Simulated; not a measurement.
**CH₇AlBN: single points with varied inputs**

Aim: run CH₇AlBN under a spread of inputs, and see what each costs and gives.

Computed with an electronic-structure code, Gaussian basis. Level: the settings change from run to run.

## (1) The relaxed structure

An earlier PBE0-D4 in a triple-zeta def2 set relaxation fixed the geometry.

SMILES `[CH3][AlH][BH]N`, 11 atoms, charge 0, spin multiplicity 1.

Atoms are counted from 1 here; the program's logs count them from 0.

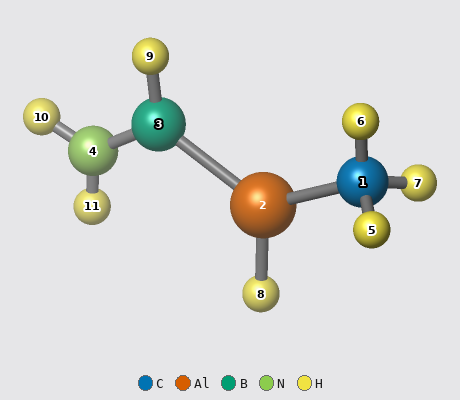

The structure; carbon blue, aluminium orange, boron teal, nitrogen green, hydrogen yellow; atoms are numbered from 1 in the order of the file.

## (2) PBE-QIDH/STO-3G

Contents of in.yaml:

```yaml
crystal:
  periodic: [false, false, false]
  atoms:
    - {symbol: C, position_ang: [-0.912255, 2.113797, 0.260885]}
    - {symbol: Al, position_ang: [-0.072216, 0.520429, -0.508714]}
    - {symbol: B, position_ang: [0.391619, -1.294236, 0.533437]}
    - {symbol: N, position_ang: [0.986032, -2.333923, -0.173516]}
    - {symbol: H, position_ang: [-0.277169, 2.995187, 0.116735]}
    - {symbol: H, position_ang: [-1.123589, 2.021983, 1.328796]}
    - {symbol: H, position_ang: [-1.856066, 2.335737, -0.250489]}
    - {symbol: H, position_ang: [0.296656, 0.596248, -2.072167]}
    - {symbol: H, position_ang: [0.184236, -1.511903, 1.699084]}
    - {symbol: H, position_ang: [1.235724, -3.219392, 0.240346]}
    - {symbol: H, position_ang: [1.212330, -2.280828, -1.153796]}
basis:
  gaussian: {orbitals: STO-3G}
hamiltonian: {xc: {name: PBE-QIDH}}
output: {forces: true}
```

On the command line:

```
$ dft run in.yaml --threads 2 --pin off --events-out ev --progress --plain --max-ram 4352MiB
```

The log of the run:

```text
Functional definition: PBE-QIDH
  name "PBE-QIDH"
  cite "Brémond, Sancho-García, Pérez-Jiménez & Adamo, J. Chem. Phys. 141, 031101 (2014) doi:10.1063/1.4890314"
  cite "Perdew, Burke & Ernzerhof, Phys. Rev. Lett. 77, 3865 (1996) doi:10.1103/PhysRevLett.77.3865"
  parameter a = 3^(-1/3)
  parameter c = 1/3
  exchange = (1 - a)*pbe_x + a*exact_x
  correlation = (1 - c)*pbe_c + c*(mp2_os + mp2_ss)
390 factors; integrals over basis functions are off by at most 7.6e-5 eV
mean field evaluation 1: about -9778.4463 eV, gradient 1.7e1 eV
mean field evaluation 2: about -9778.4783 eV, gradient 1.7e1 eV
mean field evaluation 4: about -9779.5692 eV, gradient 1.8e0 eV
mean field evaluation 8: about -9779.5790 eV, gradient 1.4e-2 eV
mean field -9779.57900046 eV, -359.3928994302 hartree, gradient 5.8e-6 eV, S^2 0.000000; 0 other end points of the search recorded, 0 dependent functions left out
8 core orbitals not correlated: weight in the atoms' cores, before any rotation towards them, 0.999 or more for the frozen orbitals, at most 0.000 for the correlated occupied ones
reference -9779.57900847 eV, -359.3928997246 hartree; 11, 11 occupied and 12, 12 virtual orbitals, 390 factors
second order -5.41995569 eV of doubles, -0.00000000 eV of singles
the calculation of the forces begins
mean field evaluation 16: about -9779.5790 eV, gradient 5.8e-6 eV
Total energy: -9781.38566037 eV, -359.4592929572 hartree
Atom 0 at    -0.912255     2.113797     0.260885 Å, force     0.469245    -0.829926    -0.604746 eV/Å
Atom 1 at    -0.072216     0.520429    -0.508714 Å, force     0.470969    -0.665286    -0.782631 eV/Å
Atom 2 at     0.391619    -1.294236     0.533437 Å, force    -0.352468     1.081248    -0.331928 eV/Å
Atom 3 at     0.986032    -2.333923    -0.173516 Å, force    -1.008939     1.697726     1.307179 eV/Å
Atom 4 at    -0.277169     2.995187     0.116735 Å, force    -0.068358    -0.103226     0.107351 eV/Å
Atom 5 at    -1.123589     2.021983     1.328796 Å, force    -0.004542     0.062455    -0.072864 eV/Å
Atom 6 at    -1.856066     2.335737    -0.250489 Å, force     0.078486    -0.041385     0.140554 eV/Å
Atom 7 at     0.296656     0.596248    -2.072167 Å, force    -0.526746    -0.038935     2.121568 eV/Å
Atom 8 at     0.184236    -1.511903     1.699084 Å, force     0.181184     0.156216    -0.961148 eV/Å
Atom 9 at     1.235724    -3.219392     0.240346 Å, force     0.389988    -1.236839     0.416397 eV/Å
Atom 10 at     1.212330    -2.280828    -1.153796 Å, force     0.371183    -0.082050    -1.339733 eV/Å
Dipole moment:     0.186723    -0.367259    -0.157265 e Å
```

It took 2.7 s on 2 threads of Arm Neoverse N1, shared host.

Largest force 2.368 eV/Å, dipole 2.12 D.

## (3) RPBE/def2-mTZVP

This run has coordinates scaled by 1.12, density fitting with cc-pVTZ-jkfit, finite nuclei, a point charge of -1.00 e beside it, the search for lower states set to full.

Contents of in.yaml:

```yaml
crystal:
  periodic: [false, false, false]
  atoms:
    - {symbol: C, position_ang: [-1.021726, 2.367453, 0.292191]}
    - {symbol: Al, position_ang: [-0.080882, 0.582881, -0.569759]}
    - {symbol: B, position_ang: [0.438613, -1.449544, 0.597449]}
    - {symbol: N, position_ang: [1.104356, -2.613994, -0.194338]}
    - {symbol: H, position_ang: [-0.310429, 3.354610, 0.130744]}
    - {symbol: H, position_ang: [-1.258420, 2.264621, 1.488251]}
    - {symbol: H, position_ang: [-2.078794, 2.616026, -0.280548]}
    - {symbol: H, position_ang: [0.332255, 0.667798, -2.320827]}
    - {symbol: H, position_ang: [0.206344, -1.693331, 1.902974]}
    - {symbol: H, position_ang: [1.384011, -3.605719, 0.269188]}
    - {symbol: H, position_ang: [1.357809, -2.554527, -1.292252]}
basis:
  gaussian: {orbitals: def2-mTZVP, fitting: {mean_field: cc-pVTZ-jkfit}, nuclear_model: gaussian, point_charges: [{charge: -1.00, position_ang: [6.036, -0.415, -0.860]}]}
hamiltonian: {xc: {name: RPBE}}
scf: {lower_state_search: full}
output: {forces: true}
```

Same command.

The log of the run:

```text
Functional definition: RPBE
  name "RPBE"
  cite "Hammer, Hansen & Nørskov, Phys. Rev. B 59, 7413 (1999) doi:10.1103/PhysRevB.59.7413"
  cite "Perdew, Burke & Ernzerhof, Phys. Rev. Lett. 77, 3865 (1996) doi:10.1103/PhysRevLett.77.3865"
  parameter kappa = 0.804
  parameter beta = 0.06672455060314922
  exchange = rpbe_x(kappa = kappa, mu = beta*pi^2/3)
  correlation = pbe_c(beta = beta)
568 factors; integrals over basis functions are off by at most 2.8e-1 eV
mean field evaluation 1: about -9898.4456 eV, gradient 8.1e1 eV
mean field evaluation 2: about -9898.4461 eV, gradient 8.1e1 eV
mean field evaluation 4: about -9908.7097 eV, gradient 4.2e1 eV
mean field evaluation 8: about -9913.4598 eV, gradient 3.5e-1 eV
mean field evaluation 16: about -9913.4605 eV, gradient 8.2e-5 eV
mean field evaluation 32: about -9856.7855 eV, gradient 8.3e1 eV
mean field -9913.46054682 eV, -364.3129555107 hartree, gradient 8.2e-5 eV, S^2 0.000000; 0 other end points of the search recorded, 0 dependent functions left out
the calculation of the forces begins
reference -9913.46059934 eV, -364.3129574407 hartree; 19, 19 occupied and 81, 81 virtual orbitals, 568 factors
Total energy: -9913.46059934 eV, -364.3129574407 hartree
Atom 0 at    -1.021726     2.367453     0.292191 Å, force    -0.508153     0.987794     0.298650 eV/Å
Atom 1 at    -0.080882     0.582881    -0.569759 Å, force     0.205681     0.123926    -0.117372 eV/Å
Atom 2 at     0.438613    -1.449544     0.597449 Å, force     1.038163    -2.228744    -0.709029 eV/Å
Atom 3 at     1.104356    -2.613994    -0.194338 Å, force    -0.516092     0.415223     0.219175 eV/Å
Atom 4 at    -0.310429     3.354610     0.130744 Å, force    -1.606268    -2.206450     0.401824 eV/Å
Atom 5 at    -1.258420     2.264621     1.488251 Å, force     0.519564     0.279282    -2.704517 eV/Å
Atom 6 at    -2.078794     2.616026    -0.280548 Å, force     2.311275    -0.514184     1.312034 eV/Å
Atom 7 at     0.332255     0.667798    -2.320827 Å, force    -0.471019    -0.021217     1.462212 eV/Å
Atom 8 at     0.206344    -1.693331     1.902974 Å, force     0.395269     0.330463    -2.127407 eV/Å
Atom 9 at     1.384011    -3.605719     0.269188 Å, force    -0.718448     2.995549    -1.391851 eV/Å
Atom 10 at     1.357809    -2.554527    -1.292252 Å, force    -0.617550    -0.149170     3.359874 eV/Å
Dipole moment:     0.358760    -0.423098    -0.096483 e Å
```

It took 2.6 s on 2 threads of Arm Neoverse N1, shared host.

Largest force 3.419 eV/Å, dipole 2.70 D.

## (4) r2SCANh/6-31++G**

This run has unrestricted orbitals, D3(BJ) with three-body dispersion.

Contents of in.yaml:

```yaml
crystal:
  periodic: [false, false, false]
  atoms:
    - {symbol: C, position_ang: [-0.912255, 2.113797, 0.260885]}
    - {symbol: Al, position_ang: [-0.072216, 0.520429, -0.508714]}
    - {symbol: B, position_ang: [0.391619, -1.294236, 0.533437]}
    - {symbol: N, position_ang: [0.986032, -2.333923, -0.173516]}
    - {symbol: H, position_ang: [-0.277169, 2.995187, 0.116735]}
    - {symbol: H, position_ang: [-1.123589, 2.021983, 1.328796]}
    - {symbol: H, position_ang: [-1.856066, 2.335737, -0.250489]}
    - {symbol: H, position_ang: [0.296656, 0.596248, -2.072167]}
    - {symbol: H, position_ang: [0.184236, -1.511903, 1.699084]}
    - {symbol: H, position_ang: [1.235724, -3.219392, 0.240346]}
    - {symbol: H, position_ang: [1.212330, -2.280828, -1.153796]}
basis:
  gaussian: {orbitals: "6-31++G**"}
magnetization: {spin_polarized: true, initial_magnetization: 0}
hamiltonian: {xc: {name: r2SCANh}, dispersion: d3bjatm}
output: {forces: true}
```

The command is unchanged.

The log of the run:

```text
Functional definition: r2SCANh
  name "r2SCANh"
  cite "Bursch, Neugebauer, Ehlert & Grimme, J. Chem. Phys. 156, 134105 (2022) doi:10.1063/5.0086040"
  cite "Furness, Kaplan, Ning, Perdew & Sun, J. Phys. Chem. Lett. 11, 8208 (2020) doi:10.1021/acs.jpclett.0c02405"
  cite "Furness, Kaplan, Ning, Perdew & Sun, J. Phys. Chem. Lett. 11, 9248 (2020) doi:10.1021/acs.jpclett.0c03077"
  parent r2scan
  parameter a = 0.1
  parameter k0 = 0.174
  parameter k1 = 0.065
  parameter a1 = 4.9479
  exchange = (1 - a)*r2scan_x(k0 = k0, k1 = k1, a1 = a1) + a*exact_x
  correlation = r2scan_c
1091 factors; integrals over basis functions are off by at most 1.4e-3 eV
mean field evaluation 1: about -9897.1669 eV, gradient 5.7e1 eV
mean field evaluation 2: about -9878.4846 eV, gradient 7.8e1 eV
mean field evaluation 4: about -9911.4853 eV, gradient 5.4e0 eV
mean field evaluation 8: about -9911.6865 eV, gradient 5.1e-2 eV
mean field -9911.68653797 eV, -364.2477618878 hartree, gradient 3.7e-5 eV, S^2 0.000000; 0 other end points of the search recorded, 0 dependent functions left out
the calculation of the forces begins
reference -9911.68658062 eV, -364.2477634553 hartree; 19, 19 occupied and 103, 103 virtual orbitals, 1091 factors
Total energy: -9911.73880700 eV, -364.2496827395 hartree
Atom 0 at    -0.912255     2.113797     0.260885 Å, force     0.003733    -0.005286    -0.007570 eV/Å
Atom 1 at    -0.072216     0.520429    -0.508714 Å, force     0.030163    -0.044743    -0.036137 eV/Å
Atom 2 at     0.391619    -1.294236     0.533437 Å, force    -0.142492     0.238495     0.177921 eV/Å
Atom 3 at     0.986032    -2.333923    -0.173516 Å, force     0.106371    -0.188635    -0.121738 eV/Å
Atom 4 at    -0.277169     2.995187     0.116735 Å, force    -0.002683     0.038318     0.004698 eV/Å
Atom 5 at    -1.123589     2.021983     1.328796 Å, force    -0.014454     0.014410     0.033657 eV/Å
Atom 6 at    -1.856066     2.335737    -0.250489 Å, force    -0.026048     0.028953    -0.000268 eV/Å
Atom 7 at     0.296656     0.596248    -2.072167 Å, force     0.001784     0.002776    -0.015695 eV/Å
Atom 8 at     0.184236    -1.511903     1.699084 Å, force     0.006813    -0.017485     0.003158 eV/Å
Atom 9 at     1.235724    -3.219392     0.240346 Å, force     0.019547    -0.060704     0.019656 eV/Å
Atom 10 at     1.212330    -2.280828    -1.153796 Å, force     0.017266    -0.006099    -0.057681 eV/Å
Dipole moment:     0.145001    -0.342614    -0.034493 e Å
```

It took 12 s on 2 threads of Arm Neoverse N1, shared host.

Largest force 0.330 eV/Å, dipole 1.79 D, ⟨S²⟩ 0.000.

## (5) PBE-QIDH/aug-cc-pVTZ

This run has coordinates scaled by 0.96, the search for lower states set to full.

Contents of in.yaml:

```yaml
crystal:
  periodic: [false, false, false]
  atoms:
    - {symbol: C, position_ang: [-0.875765, 2.029245, 0.250450]}
    - {symbol: Al, position_ang: [-0.069327, 0.499612, -0.488365]}
    - {symbol: B, position_ang: [0.375954, -1.242467, 0.512099]}
    - {symbol: N, position_ang: [0.946591, -2.240566, -0.166576]}
    - {symbol: H, position_ang: [-0.266082, 2.875380, 0.112066]}
    - {symbol: H, position_ang: [-1.078645, 1.941103, 1.275644]}
    - {symbol: H, position_ang: [-1.781824, 2.242308, -0.240469]}
    - {symbol: H, position_ang: [0.284790, 0.572398, -1.989280]}
    - {symbol: H, position_ang: [0.176866, -1.451427, 1.631121]}
    - {symbol: H, position_ang: [1.186295, -3.090616, 0.230732]}
    - {symbol: H, position_ang: [1.163836, -2.189594, -1.107644]}
basis:
  gaussian: {orbitals: aug-cc-pVTZ}
hamiltonian: {xc: {name: PBE-QIDH}}
scf: {lower_state_search: full}
output: {forces: true}
```

Launched as before.

The log of the run:

```text
Functional definition: PBE-QIDH
  name "PBE-QIDH"
  cite "Brémond, Sancho-García, Pérez-Jiménez & Adamo, J. Chem. Phys. 141, 031101 (2014) doi:10.1063/1.4890314"
  cite "Perdew, Burke & Ernzerhof, Phys. Rev. Lett. 77, 3865 (1996) doi:10.1103/PhysRevLett.77.3865"
  parameter a = 3^(-1/3)
  parameter c = 1/3
  exchange = (1 - a)*pbe_x + a*exact_x
  correlation = (1 - c)*pbe_c + c*(mp2_os + mp2_ss)
1964 factors; integrals over basis functions are off by at most 1.5e-3 eV
mean field evaluation 1: about -9892.7879 eV, gradient 5.9e1 eV
mean field evaluation 2: about -9892.8489 eV, gradient 5.9e1 eV
mean field evaluation 4: about -9899.9064 eV, gradient 4.3e0 eV
mean field evaluation 8: about -9899.9535 eV, gradient 2.0e-1 eV
mean field evaluation 16: about -9899.9536 eV, gradient 2.6e-5 eV
mean field -9899.95360646 eV, -363.8165846079 hartree, gradient 4.1e-6 eV, S^2 0.000000; 0 other end points of the search recorded, 0 dependent functions left out
8 core orbitals not correlated: weight in the atoms' cores, before any rotation towards them, 1.000 or more for the frozen orbitals, at most 0.000 for the correlated occupied ones
reference -9899.95362638 eV, -363.8165853399 hartree; 11, 11 occupied and 330, 330 virtual orbitals, 1964 factors
second order -17.87980626 eV of doubles, -0.00000000 eV of singles
the calculation of the forces begins
Total energy: -9905.91356180 eV, -364.0356089268 hartree
Atom 0 at    -0.875765     2.029245     0.250450 Å, force     0.093647    -0.196047    -0.025660 eV/Å
Atom 1 at    -0.069327     0.499612    -0.488365 Å, force     0.143131    -0.234445    -0.173808 eV/Å
Atom 2 at     0.375954    -1.242467     0.512099 Å, force    -0.822072     1.489390     0.889442 eV/Å
Atom 3 at     0.946591    -2.240566    -0.166576 Å, force     0.386376    -0.698464    -0.422428 eV/Å
Atom 4 at    -0.266082     2.875380     0.112066 Å, force     0.846970     1.194859    -0.193294 eV/Å
Atom 5 at    -1.078645     1.941103     1.275644 Å, force    -0.292985    -0.116110     1.457663 eV/Å
Atom 6 at    -1.781824     2.242308    -0.240469 Å, force    -1.270284     0.309277    -0.685837 eV/Å
Atom 7 at     0.284790     0.572398    -1.989280 Å, force     0.211014     0.028697    -0.876659 eV/Å
Atom 8 at     0.176866    -1.451427     1.631121 Å, force    -0.201864    -0.198049     1.115286 eV/Å
Atom 9 at     1.186295    -3.090616     0.230732 Å, force     0.470991    -1.660015     0.765455 eV/Å
Atom 10 at     1.163836    -2.189594    -1.107644 Å, force     0.435075     0.080908    -1.850160 eV/Å
Dipole moment:     0.136836    -0.327375    -0.025094 e Å
```

Wall time 88 s (2 threads of Arm Neoverse N1, shared host); peak memory 1.5 GiB.

Largest force 1.920 eV/Å, dipole 1.71 D.

## (6) B3LYP5/def2-TZVP

Set apart from the defaults: multiplicity 3, a grid of angular degree 23.

Contents of in.yaml:

```yaml
crystal:
  periodic: [false, false, false]
  atoms:
    - {symbol: C, position_ang: [-0.912255, 2.113797, 0.260885]}
    - {symbol: Al, position_ang: [-0.072216, 0.520429, -0.508714]}
    - {symbol: B, position_ang: [0.391619, -1.294236, 0.533437]}
    - {symbol: N, position_ang: [0.986032, -2.333923, -0.173516]}
    - {symbol: H, position_ang: [-0.277169, 2.995187, 0.116735]}
    - {symbol: H, position_ang: [-1.123589, 2.021983, 1.328796]}
    - {symbol: H, position_ang: [-1.856066, 2.335737, -0.250489]}
    - {symbol: H, position_ang: [0.296656, 0.596248, -2.072167]}
    - {symbol: H, position_ang: [0.184236, -1.511903, 1.699084]}
    - {symbol: H, position_ang: [1.235724, -3.219392, 0.240346]}
    - {symbol: H, position_ang: [1.212330, -2.280828, -1.153796]}
basis:
  gaussian: {orbitals: def2-TZVP, final_grid: {core_spheres: 8, valence_spheres: 7, degree: 23}}
magnetization: {spin_polarized: true, initial_magnetization: 2}
hamiltonian: {xc: {name: B3LYP5}}
output: {forces: true}
```

Launched as before.

The log of the run:

```text
Functional definition: B3LYP5
  name "B3LYP5"
  cite "Stephens, Devlin, Chabalowski & Frisch, J. Phys. Chem. 98, 11623 (1994) doi:10.1021/j100096a001"
  cite "Becke, Phys. Rev. A 38, 3098 (1988) doi:10.1103/PhysRevA.38.3098"
  cite "Lee, Yang & Parr, Phys. Rev. B 37, 785 (1988) doi:10.1103/PhysRevB.37.785"
  cite "Vosko, Wilk & Nusair, Can. J. Phys. 58, 1200 (1980) doi:10.1139/p80-159"
  parameter a0 = 0.2
  parameter ax = 0.72
  parameter ac = 0.81
  exchange = (1 - a0 - ax)*slater_x + ax*b88_x + a0*exact_x
  correlation = (1 - ac)*vwn5_c + ac*lyp_c
1071 factors; their error is unknown
mean field evaluation 1: about -9894.1403 eV, gradient 6.1e1 eV
mean field evaluation 2: about -9858.6605 eV, gradient 9.2e1 eV
mean field evaluation 4: about -9910.1194 eV, gradient 8.6e0 eV
mean field evaluation 8: about -9910.5296 eV, gradient 2.1e-1 eV
mean field evaluation 16: about -9910.5357 eV, gradient 2.5e-3 eV
mean field -9910.53574481 eV, -364.2054710195 hartree, gradient 7.9e-5 eV, S^2 2.002809; 0 other end points of the search recorded, 0 dependent functions left out
the calculation of the forces begins
reference -9910.53603777 eV, -364.2054817854 hartree; 20, 18 occupied and 152, 154 virtual orbitals, 1071 factors
Total energy: -9910.53603777 eV, -364.2054817854 hartree
Atom 0 at    -0.912255     2.113797     0.260885 Å, force    -0.238823     0.226349     0.483467 eV/Å
Atom 1 at    -0.072216     0.520429    -0.508714 Å, force    -0.219124     0.853292    -0.453403 eV/Å
Atom 2 at     0.391619    -1.294236     0.533437 Å, force     0.291704    -1.217661     0.770997 eV/Å
Atom 3 at     0.986032    -2.333923    -0.173516 Å, force     0.279694    -0.061402    -1.006718 eV/Å
Atom 4 at    -0.277169     2.995187     0.116735 Å, force     0.143780    -0.164124     0.016926 eV/Å
Atom 5 at    -1.123589     2.021983     1.328796 Å, force    -0.020597     0.071368    -0.027007 eV/Å
Atom 6 at    -1.856066     2.335737    -0.250489 Å, force     0.019935    -0.205547    -0.006105 eV/Å
Atom 7 at     0.296656     0.596248    -2.072167 Å, force     0.145703    -0.496425     0.203077 eV/Å
Atom 8 at     0.184236    -1.511903     1.699084 Å, force    -0.393560     1.018822    -0.056677 eV/Å
Atom 9 at     1.235724    -3.219392     0.240346 Å, force    -0.070373     0.101744     0.118245 eV/Å
Atom 10 at     1.212330    -2.280828    -1.153796 Å, force     0.061661    -0.126415    -0.042802 eV/Å
Dipole moment:     0.135813    -0.353589     0.016616 e Å
```

Wall time 7 s (2 threads of Arm Neoverse N1, shared host).

Largest force 1.470 eV/Å, dipole 1.82 D, ⟨S²⟩ 2.003.

## (7) wPBEh/STO-3G

Set apart from the defaults: atoms shaken by 0.15 Å, relativity set to none.

Contents of in.yaml:

```yaml
crystal:
  periodic: [false, false, false]
  atoms:
    - {symbol: C, position_ang: [-0.859764, 2.219050, 0.022900]}
    - {symbol: Al, position_ang: [-0.022714, 0.535349, -0.317565]}
    - {symbol: B, position_ang: [0.262821, -1.249746, 0.536495]}
    - {symbol: N, position_ang: [1.042467, -2.407592, -0.220353]}
    - {symbol: H, position_ang: [-0.328322, 3.161415, 0.045662]}
    - {symbol: H, position_ang: [-1.244805, 2.051324, 1.167050]}
    - {symbol: H, position_ang: [-1.684612, 2.161669, -0.120762]}
    - {symbol: H, position_ang: [0.085055, 0.558133, -2.284755]}
    - {symbol: H, position_ang: [0.019435, -1.580038, 1.849886]}
    - {symbol: H, position_ang: [1.238368, -2.885463, 0.230085]}
    - {symbol: H, position_ang: [1.001432, -2.255422, -1.007305]}
basis:
  gaussian: {orbitals: STO-3G}
hamiltonian: {xc: {name: wPBEh}, pseudopotentials: {relativity: none}}
output: {forces: true}
```

Same command.

The log of the run:

```text
Functional definition: wPBEh
  name "wPBEh"
  cite "Heyd, Scuseria & Ernzerhof, J. Chem. Phys. 118, 8207 (2003) doi:10.1063/1.1564060"
  cite "Krukau, Vydrov, Izmaylov & Scuseria, J. Chem. Phys. 125, 224106 (2006) doi:10.1063/1.2404663"
  cite "Heyd & Scuseria, J. Chem. Phys. 120, 7274 (2004) doi:10.1063/1.1668634"
  cite "Ernzerhof & Perdew, J. Chem. Phys. 109, 3313 (1998) doi:10.1063/1.476928"
  cite "Perdew, Burke & Ernzerhof, Phys. Rev. Lett. 77, 3865 (1996) doi:10.1103/PhysRevLett.77.3865"
  parent pbe
  parameter a = 0.25
  parameter omega = 0.11/bohr
  exchange = wpbe_x - a*pbe_x_sr(omega) + a*exact_x_sr(omega)
  correlation = pbe_c
390 factors; integrals over basis functions are off by at most 1.2e-4 eV
78 factors; integrals over basis functions are off by at most 1.9e-7 eV
mean field evaluation 1: about -9769.7897 eV, gradient 2.8e1 eV
mean field evaluation 2: about -9764.4649 eV, gradient 5.1e1 eV
mean field evaluation 4: about -9772.8452 eV, gradient 1.4e0 eV
mean field evaluation 8: about -9772.7888 eV, gradient 7.0e-3 eV
mean field -9772.78883737 eV, -359.1433655393 hartree, gradient 6.3e-6 eV, S^2 0.000000; 0 other end points of the search recorded, 0 dependent functions left out
the calculation of the forces begins
reference -9772.78886263 eV, -359.1433664673 hartree; 19, 19 occupied and 12, 12 virtual orbitals, 390 factors
Total energy: -9772.78886263 eV, -359.1433664673 hartree
Atom 0 at    -0.859764     2.219050     0.022900 Å, force    18.707923    -1.322709    11.085516 eV/Å
Atom 1 at    -0.022714     0.535349    -0.317565 Å, force    -0.408132     0.973435    -6.858984 eV/Å
Atom 2 at     0.262821    -1.249746     0.536495 Å, force     2.481538    -5.187116     2.347352 eV/Å
Atom 3 at     1.042467    -2.407592    -0.220353 Å, force   -19.380159    41.382549   -10.120056 eV/Å
Atom 4 at    -0.328322     3.161415     0.045662 Å, force    -0.381725     0.207602    -0.700091 eV/Å
Atom 5 at    -1.244805     2.051324     1.167050 Å, force     2.629861     0.799316    -1.577140 eV/Å
Atom 6 at    -1.684612     2.161669    -0.120762 Å, force   -21.001229    -0.050511    -7.437184 eV/Å
Atom 7 at     0.085055     0.558133    -2.284755 Å, force     0.106460    -0.390275     4.638030 eV/Å
Atom 8 at     0.019435    -1.580038     1.849886 Å, force     0.748830     0.921495    -3.821026 eV/Å
Atom 9 at     1.238368    -2.885463     0.230085 Å, force    16.427471   -40.298014    35.470872 eV/Å
Atom 10 at     1.001432    -2.255422    -1.007305 Å, force     0.069162     2.964228   -23.027289 eV/Å
Dipole moment:     0.133757    -0.171612     0.303645 e Å
```

Run time: 1.5 s. Hardware: 2 threads of Arm Neoverse N1, shared host.

Largest force 56.142 eV/Å, dipole 1.79 D.

(Part 1 of 2 ends here.)
